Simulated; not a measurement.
Run report: FePO₄, field-gradient calculation (part 1 of 2)

The run: field-gradient calculation of FePO₄ (P3₁21, 18 atoms in the cell). Method and program: DFT, PBE, plane waves, PAW, spin-polarised.

The structure derives from an entry of the Crystallography Open Database. Figures and captions count atoms from 1; the log counts them from 0 in places.

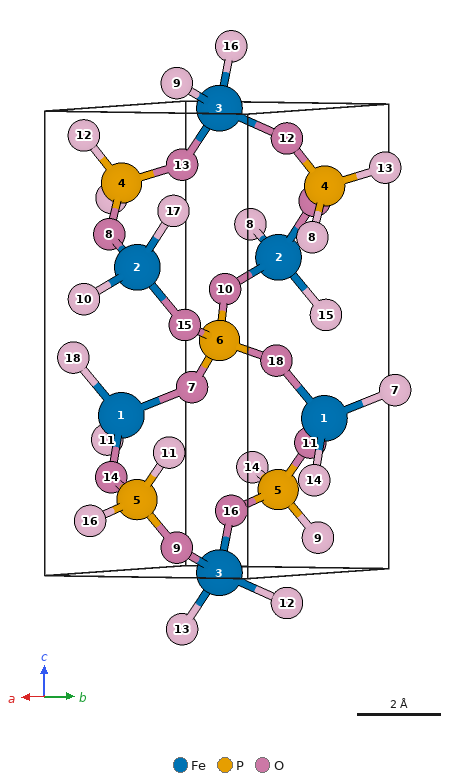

**Figure 1.** The structure (ball-and-stick view of the cell of the calculation, seen at an oblique angle; neighbours outside the cell are drawn fainter; atoms are numbered from 1 in the order of the input).

## The input
```yaml
crystal:
  lattice:
    - [5.021, 0.0, 0.0]
    - [-2.5105, 4.3483135524, 0.0]
    - [0.0, 0.0, 11.229]
  atoms:
    - { symbol: Fe, position: [0.4566, 0.0, 0.3333333333], spin: 5.0 }
    - { symbol: Fe, position: [0.0, 0.4566, 0.6666666667], spin: 5.0 }
    - { symbol: Fe, position: [0.5434, 0.5434, 0.0], spin: 5.0 }
    - { symbol: P, position: [0.455, 0.0, 0.8333333333] }
    - { symbol: P, position: [0.0, 0.455, 0.1666666667] }
    - { symbol: P, position: [0.545, 0.545, 0.5] }
    - { symbol: O, position: [0.416, 0.32, 0.3953] }
    - { symbol: O, position: [0.68, 0.096, 0.7286333333] }
    - { symbol: O, position: [0.904, 0.584, 0.0619666667] }
    - { symbol: O, position: [0.32, 0.416, 0.6047] }
    - { symbol: O, position: [0.096, 0.68, 0.2713666667] }
    - { symbol: O, position: [0.584, 0.904, 0.9380333333] }
    - { symbol: O, position: [0.409, 0.2662, 0.8737] }
    - { symbol: O, position: [0.7338, 0.1428, 0.2070333333] }
    - { symbol: O, position: [0.8572, 0.591, 0.5403666667] }
    - { symbol: O, position: [0.2662, 0.409, 0.1263] }
    - { symbol: O, position: [0.1428, 0.7338, 0.7929666667] }
    - { symbol: O, position: [0.591, 0.8572, 0.4596333333] }
magnetization:
  spin_polarized: true
kpoints:
  mp_grid: { grid: [6, 6, 2], shift: [0.5, 0.5, 0.5] }
scf:
  occupations: { method: fermi_dirac, width: 0.02 }
  mixing: { preconditioner: kerker }
hamiltonian:
  xc: pbe
  pseudopotentials: { kind: paw, frozen_core: stored }
output:
  forces: true
  stress: true
  populations: true
  efg: { quadrupole_moments_barn: { Fe: 0.16, O: -0.02558 } }
  write_density: true
  write_potential: true
  elf: true
  volumetric_format: npy
```

Hardware: 4 threads of Intel Xeon (Sapphire Rapids), 64 GiB of memory available, shared host.

Run as:
```bash
dft run input.yaml --threads 4 --pin off --max-ram 8192MiB --backend cpu --events-out ev --progress --plain --runs-dir out
```

## Log
```
Warning: crystal.symmetry: narrowed to the stabiliser of the k-point mesh — unitary ops 6 → 2; excluded 4 operations that carry a point of the 6×6×2 mesh (shift [0.5, 0.5, 0.5]) off the mesh (the run samples exactly the mesh kpoints.mp_grid names, as under crystal.symmetry.detect: false, and its converged state has the mesh's symmetry, not the crystal's; ε∞, the Born charges and the force constants of a linear response (`dielectric:` by the response, `phonons.method: dfpt`) are averaged over those of the crystal's operations that the state keeps within a tolerance, where `mesh_tensors`, `unaveraged_element` or `gamma_mean_max_change_ev_ang2` stands beside them; a row that `dielectric.field_direction` solves alone is averaged likewise, with nothing beside; a Γ-centred mesh of equal divisions is mapped onto itself by every operation and keeps the whole group, as does a half-shifted one under kpoints.further_shifts: images)
Warning: where an SCF of this run starts from atoms to list the orders of its open shells, Fe (sites 0, 1, 2, from 0) starts with 4.00 μB on its 3d shell, in the place of the 5.00 μB that the deck gives it: its open shells can hold no more by Hund's first rule. To start from spheres of the given moment, type scf.initial_density.shell_occupations: []
Engine: dft, x86_64-unknown-linux-gnu
Pseudopotentials: kind: paw
Pseudopotential: Fe, paw, valence charge 16, recommended cutoff 420 eV (normal), Fe.paw
Pseudopotential: P, paw, valence charge 5, recommended cutoff 420 eV (normal), P.paw
Pseudopotential: O, paw, valence charge 6, recommended cutoff 420 eV (normal), O.paw
Functional definition: PBE
  parameter kappa = 0.804
  parameter beta = 0.06672455060314922
  exchange = pbe_x(kappa = kappa, mu = beta*pi^2/3)
  correlation = pbe_c(beta = beta)
Crystal: 18 atoms, lattice volume = 245.161 Å³
Basis set: ecut = 420 eV, 4891 PW (Γ), exchange–correlation on 72×72×160 points (8 copies of the dense FFT grid, shifted against one another)
Bands: 93, of which v1, the nominal top of the filled ones, is band 68 counted from 1 (67 counted from 0)
Symmetry: 2 space group operations
k-points: 21 of 72 (time reversal used)
Non-local potential: Fe, projectors of the file, l = 0: 3, l = 1: 2, l = 2: 3, l = 3: 1
Non-local potential: P, projectors of the file, l = 0: 2, l = 1: 2, l = 2: 2
Non-local potential: O, projectors of the file, l = 0: 2, l = 1: 2, l = 2: 1
PAW form: soft (Blöchl's): semilocal exchange-correlation on the pseudo side does not see the compensation charge
PAW one-centre angular grid: Fe, 590 points (default); XC on 64 Gauss nodes
PAW one-centre angular grid: P, 110 points (default); XC on 64 Gauss nodes
PAW one-centre angular grid: O, 110 points (default); XC on 64 Gauss nodes
Initial density: superposition of atomic densities (chi_scale 0.1, normalization cell, long waves kept (reshape's long-wave potential 0.05 eV rms))
Starting moments: Σ|m| = 15 μB on 3 of 18 sites
Initial wavefunctions: pseudopotential atomic-orbital guess
Functional: x = pbe(κ = 0.804, μ = 0.2195149727645171), c = pbe(β = 0.06672455060314922)
spin=Collinear: Kerker preconditioning applied to the charge; magnetization (m = ρ↑ − ρ↓) channel mixes plain (no charge-response kernel on spin).
SCF iter   1: F=—  HF=-22526.745290 eV  |F-HF|=—  |Δ(HF+E_count)|=         —  Δρ=8.49e-2 (↑8.49e-2 ↓4.62e-2)  dr2=3.91e1  dr2_m=2.05e0  M=14.999 μB ∫|m|=14.999 μB  β_m=0.30  ethr=3.10e-3  ⟨swp⟩=7.3  Hψ=17449  notcnv=0  defer=85
Mixer restart at iter 1: flushing history
SCF iter   2: F=—  HF=-22523.016278 eV  |F-HF|=—  |Δ(HF+E_count)|=    3.73e0  Δρ=4.79e-2 (↑4.79e-2 ↓2.59e-2)  dr2=1.22e1  dr2_m=1.10e0  M=15.000 μB ∫|m|=15.002 μB  β_m=0.44  ethr=3.10e-3  ⟨swp⟩=3.3  Hψ=8202  notcnv=0  defer=637
SCF iter   3: F=—  HF=-22520.788132 eV  |F-HF|=—  |Δ(HF+E_count)|=    2.23e0  Δρ=1.59e-2 (↑1.59e-2 ↓1.57e-2)  dr2=2.33e0  dr2_m=1.29e-1  M=15.000 μB ∫|m|=15.013 μB  β_m=0.51  ethr=3.10e-3  ⟨swp⟩=3.1  Hψ=6955  notcnv=0  defer=630
SCF iter   4: F=—  HF=-22520.451686 eV  |F-HF|=—  |Δ(HF+E_count)|=   3.36e-1  Δρ=8.45e-3 (↑5.86e-3 ↓8.45e-3)  dr2=3.74e-1  dr2_m=1.49e-2  M=15.000 μB ∫|m|=15.030 μB  β_m=0.65  ethr=1.73e-3  ⟨swp⟩=2.6  Hψ=5356  notcnv=0  defer=630
SCF iter   5: F=—  HF=-22520.554418 eV  |F-HF|=—  |Δ(HF+E_count)|=   1.03e-1  Δρ=6.21e-3 (↑2.50e-3 ↓6.21e-3)  dr2=1.49e-1  dr2_m=1.53e-2  M=15.000 μB ∫|m|=15.036 μB  β_m=0.82  ethr=2.77e-4  ⟨swp⟩=3.5  Hψ=6888  notcnv=0  defer=629
SCF iter   6: F=—  HF=-22520.608658 eV  |F-HF|=—  |Δ(HF+E_count)|=         —  Δρ=7.56e-4 (↑7.56e-4 ↓6.45e-4)  dr2=6.96e-3  dr2_m=1.88e-4  M=15.000 μB ∫|m|=15.030 μB  β_m=0.82  ethr=1.10e-4  ⟨swp⟩=2.8  Hψ=6639  notcnv=0  defer=629
SCF iter   7: F=—  HF=-22520.614941 eV  |F-HF|=—  |Δ(HF+E_count)|=   6.28e-3  Δρ=4.61e-4 (↑4.46e-4 ↓4.61e-4)  dr2=3.48e-3  dr2_m=8.92e-6  M=15.000 μB ∫|m|=15.030 μB  β_m=0.91  ethr=5.16e-6  ⟨swp⟩=2.3  Hψ=5933  notcnv=0  defer=629
SCF iter   8: F=—  HF=-22520.618138 eV  |F-HF|=—  |Δ(HF+E_count)|=   3.20e-3  Δρ=2.99e-4 (↑1.50e-4 ↓2.99e-4)  dr2=5.44e-4  dr2_m=4.02e-5  M=15.000 μB ∫|m|=15.029 μB  β_m=0.96  ethr=2.58e-6  ⟨swp⟩=2.4  Hψ=5809  notcnv=0  defer=629
SCF iter   9: F=—  HF=-22520.618383 eV  |F-HF|=—  |Δ(HF+E_count)|=   2.44e-4  Δρ=1.51e-4 (↑7.25e-5 ↓1.51e-4)  dr2=1.02e-4  dr2_m=1.40e-5  M=15.000 μB ∫|m|=15.029 μB  β_m=0.98  ethr=4.03e-7  ⟨swp⟩=2.0  Hψ=5745  notcnv=0  defer=629
SCF iter  10: F=—  HF=-22520.618416 eV  |F-HF|=—  |Δ(HF+E_count)|=   3.30e-5  Δρ=5.36e-5 (↑5.19e-5 ↓5.36e-5)  dr2=2.45e-5  dr2_m=4.44e-7  M=15.000 μB ∫|m|=15.029 μB  β_m=0.88  ethr=7.55e-8  ⟨swp⟩=2.1  Hψ=5739  notcnv=0  defer=629
SCF iter  11: F=—  HF=-22520.618422 eV  |F-HF|=—  |Δ(HF+E_count)|=   6.12e-6  Δρ=3.55e-5 (↑3.33e-5 ↓3.55e-5)  dr2=1.00e-5  dr2_m=1.21e-7  M=15.000 μB ∫|m|=15.029 μB  β_m=0.73  ethr=1.81e-8  ⟨swp⟩=2.5  Hψ=6638  notcnv=0  defer=629
SCF iter  12: F=—  HF=-22520.618420 eV  |F-HF|=—  |Δ(HF+E_count)|=   1.36e-6  Δρ=1.40e-5 (↑8.72e-6 ↓1.40e-5)  dr2=1.47e-6  dr2_m=1.34e-7  M=15.000 μB ∫|m|=15.029 μB  β_m=0.87  ethr=7.42e-9  ⟨swp⟩=2.1  Hψ=6640  notcnv=0  defer=629
SCF iter  13: F=—  HF=-22520.618422 eV  |F-HF|=—  |Δ(HF+E_count)|=   1.12e-6  Δρ=5.85e-6 (↑5.35e-6 ↓5.85e-6)  dr2=6.13e-7  dr2_m=1.52e-8  M=15.000 μB ∫|m|=15.029 μB  β_m=0.93  ethr=1.09e-9  ⟨swp⟩=2.0  Hψ=5474  notcnv=0  defer=629
SCF iter  14: F=-22520.618422 eV  HF=-22520.618422 eV  |F-HF|=5.91e-9  |Δ(HF+E_count)|=   3.82e-7  Δρ=2.01e-6 (↑1.80e-6 ↓2.01e-6)  dr2=3.79e-8  dr2_m=3.46e-10  M=15.000 μB ∫|m|=15.029 μB  ethr=7.41e-11  ⟨swp⟩=20.1  Hψ=35175  notcnv=0
SCF 1 converged in 14 iterations: F = -22520.618422 eV  dr2 = 3.79e-8
  greatest PAW one-centre occupation: 1.003 electrons in one spin orbital (limit 2), on the Fe atom at site 1 (counted from 0), in its partial waves of l = 1
```

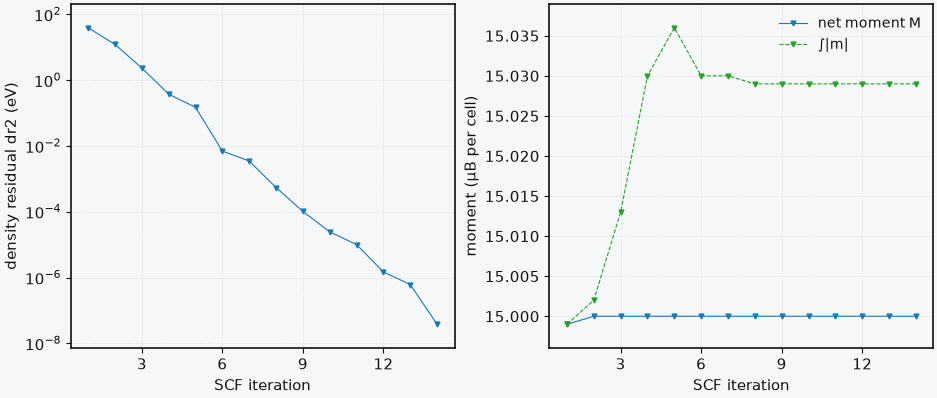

**Figure 2.** Convergence of the self-consistent field: density residual dr2 and magnetic moment against the SCF iteration. The residual falls at every step. The net moment stays at 15.0 μB per cell.

```
WARN: an SCF from ferrimagnetic starting moments (5.00, -5.00, 5.00, 0.00, 0.00, 0.00, 0.00, 0.00, 0.00, 0.00, 0.00, 0.00, 0.00, 0.00, 0.00, 0.00, 0.00, 0.00 Bohr magnetons, atom by atom) was not made, by what the run has read of turns of its moments that order reads lower: the deck asks for what bars it, or types moments that do (magnetization.spin_polarized, in the input reference, names some of the keys), or the run goes by scf.lower_state_search: light, the default, which as a rule tries one only behind a close that has lost an order of both signs, or on which an open d or half-filled 4f shell of a PAW file has lost a moment that was set nearer to Hund's than to what is left; or, under a Hubbard U, one that names an f shell that the input leaves bare beside given moments, or a larger moment for a shell of low spin that is given one. standard, with a start from the atoms, tries one behind each close (in a relaxation, ahead of its steps or at their end). To set out from that order, type those moments (crystal.atoms[].spin; where shells were raised to Hund's moment, beside crystal.symmetry.detect: false) under scf.lower_state_search: light. The bands of the close that named these starting moments, or of the one ahead of a search that led to it (under cold or Methfessel-Paxton smearing those of the Gaussian ahead of it) read a cost of -88.71 meV for the turn to them, carried on from a small turn (-88.71 by the pairs of d shells alone)
SCF converged after 14 iterations
Magnetization: 15.0000 μB (75.0000 up, 60.0000 down)
Absolute magnetization: 15.0294 μB (∫|ρ↑−ρ↓|, with the PAW one-centre terms)
Spin contamination: 0.0135 ħ² per cell (⟨S²⟩ above its minimum at these occupations)
Per-site moments (μB) at R_I (Å): [(3.6108957075984827, 0.7644961347429855), (3.6108957075984836, 0.7644961347429856), (3.6108814518713266, 0.7644961347429858), (0.01886183765632256, 0.6318508032861261), (0.018861837656322444, 0.6318508032861261), (0.018861748287165473, 0.6318508032861263), (0.1525641128029224, 0.6318508032861263), (0.15256447346331317, 0.6318508032861261), (0.1525670204743885, 0.6318508032861261), (0.1525641128029224, 0.6318508032861263), (0.15256447346331317, 0.6318508032861265), (0.15256702047438866, 0.6318508032861265), (0.15409248485649002, 0.6328865666711337), (0.15408995045142573, 0.6328865666711335), (0.15408982469969912, 0.6328865666711333), (0.15409248485648988, 0.6328865666711335), (0.1540899504514257, 0.6328865666711335), (0.15408982469969912, 0.6328865666711333)]
Free energy (F): -22520.618422 eV
Harris-Foulkes:  -22520.618422 eV  (|F-HF|=5.91e-9)
Internal energy: -22520.618422 eV  (E = F + TS)
E sigma→0 (E₀):  -22520.618422 eV
Fermi energy:    4.740060 eV
--- Per-component energies (eV) ---
  E_band       = -1739.805744
  E_kinetic    = 3370.555582
  E_local      = -16545.696172  (includes V_loc(G=0)·N_el)
  E_nonlocal   = 1347.378182
  E_hartree    = 6599.192541
  E_xc         = -1417.999502
  E_vxc        = -1759.341947  (∫ρ·V_xc dr)
  E_paw        = -7711.472251  (= ΣΔE_a)
  E_vpaw       = -1351.112601  (= ΣTr[D̂ρ^β])
  E_aug_tail   = 0.032418  (compensation charges beyond the density's cutoff)
  E_ewald      = -8162.609220
  E_smearing   = -0.000000  (= −TS)
  E_closure    = -0.000000  (closes the sum)
  Σ components = -22520.618422   (vs F -22520.618422, Δ=0.00e0)
--- Forces (eV/Å), atoms counted from 1 ---
  atom   1  Fe    -0.06674584     0.00000776     0.00001468
  atom   2  Fe     0.03337964    -0.05779972    -0.00001468
  atom   3  Fe     0.03335350     0.05776996    -0.00000000
  atom   4  P     -0.16826166    -0.00004364    -0.00005072
  atom   5  P      0.08409304    -0.14574069     0.00005072
  atom   6  P      0.08414104     0.14573656    -0.00000000
  atom   7  O     -0.18732507    -0.33755756    -0.51724849
  atom   8  O      0.38598777     0.00656399    -0.51725513
  atom   9  O     -0.19869536     0.33102839    -0.51730378
  atom  10  O     -0.19867089    -0.33100705     0.51724849
  atom  11  O     -0.18730930     0.33755721     0.51725513
  atom  12  O      0.38602668    -0.00656103     0.51730378
  atom  13  O     -0.39291570     0.27589314    -0.02812197
  atom  14  O     -0.04243665    -0.47817664    -0.02814019
  atom  15  O      0.43531358     0.20233955    -0.02815356
  atom  16  O      0.43538832    -0.20232841     0.02812197
  atom  17  O     -0.39289479    -0.27583954     0.02814019
  atom  18  O     -0.04242560     0.47816239     0.02815356
  max |Σ_I F_I| component: 4.67e-6 eV/Å
--- Stress (GPa, compression-positive) ---
        6.253826      -0.000223       0.000038
       -0.000223       6.253568      -0.000022
        0.000036      -0.000021       6.856709
  P = ⅓ Tr σ = 6.4547 GPa (64.547 kbar)
```

Time and hardware: the run behind this (18 atoms in its input) needed 52 s (wall time) on 4 threads of Intel Xeon Platinum 8488C (Sapphire Rapids). The machine was shared with other jobs. The program was a development build.
